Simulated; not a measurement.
# Charge states of P_B in BP

P on a B site (P_B) in BP (F4̄3m), in a supercell of 54 atoms, by HSE06. Zero on the horizontal axis is the valence edge.

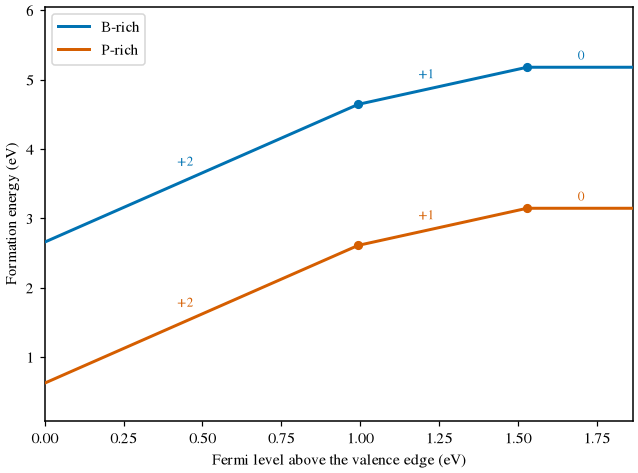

From the valence edge to the conduction edge the lowest charge state goes +2 → +1 → 0. The transition levels are ε(+2/+1) = 0.99 eV and ε(+1/0) = 1.53 eV above the valence edge. Going from B-rich to P-rich conditions lowers all formation energies by 2.03 eV and leaves the transition levels where they are. Compounds other than the host aren't considered in these limits. Charge states from +2 to −2 were run. In charge states −1 and −2 carriers would sit in a band of the host, so they are left out. Charged states carry corrections for the periodic images and the potential's zero, of up to 1.30 eV. The gap is 1.87 eV in HSE06.

Values given without a source come from calculations.

Measured cost of this study's runs, whether or not they are used above, all on 8 threads of Arm Neoverse V2, shared host:

| run | level | formula | atoms | charge | k-mesh | cutoff | wall time |
| --- | --- | --- | --- | --- | --- | --- | --- |
| relaxation of atoms | HSE06 | B13P14 | 54 | -2 | 1×1×1 | 420 eV | 3.8 min |
| relaxation of atoms | HSE06, spin-polarised | B13P14 | 54 | -1 | 1×1×1 | 420 eV | 6.6 min |
| relaxation of atoms | HSE06 | B13P14 | 54 | 0 | 1×1×1 | 420 eV | 98 s |
| relaxation of atoms | HSE06, spin-polarised | B13P14 | 54 | +1 | 1×1×1 | 420 eV | 3.3 min |
| relaxation of atoms | HSE06 | B13P14 | 54 | +2 | 1×1×1 | 420 eV | 75 s |
| relaxation of atoms | HSE06 | BP | 2 | 0 | 3×3×3 | 420 eV | 2.4 s |
| SCF, from a saved state | HSE06 | B13P14 | 54 | -2 | 2×2×2 | 420 eV | 4.4 min |
| SCF and fields at the nuclei, from a saved state | HSE06, spin-polarised | B13P14 | 54 | -1 | 2×2×2 | 420 eV | 6.8 min |
| SCF, from a saved state | HSE06 | B13P14 | 54 | 0 | 2×2×2 | 420 eV | 2.5 min |
| SCF and fields at the nuclei, from a saved state | HSE06, spin-polarised | B13P14 | 54 | +1 | 2×2×2 | 420 eV | 5.7 min |
| SCF, from a saved state | HSE06 | B13P14 | 54 | +2 | 2×2×2 | 420 eV | 2.8 min |
| SCF and bands | HSE06 | BP | 2 | 0 | 6×6×6 | 420 eV | 1.9 min |
| place-levels (post-processing) | HSE06 | B13P14 | 54 | 0 | – | – | 0.25 s |

Each time is that of one step. Some steps read the files of earlier runs, which need not all be listed here.
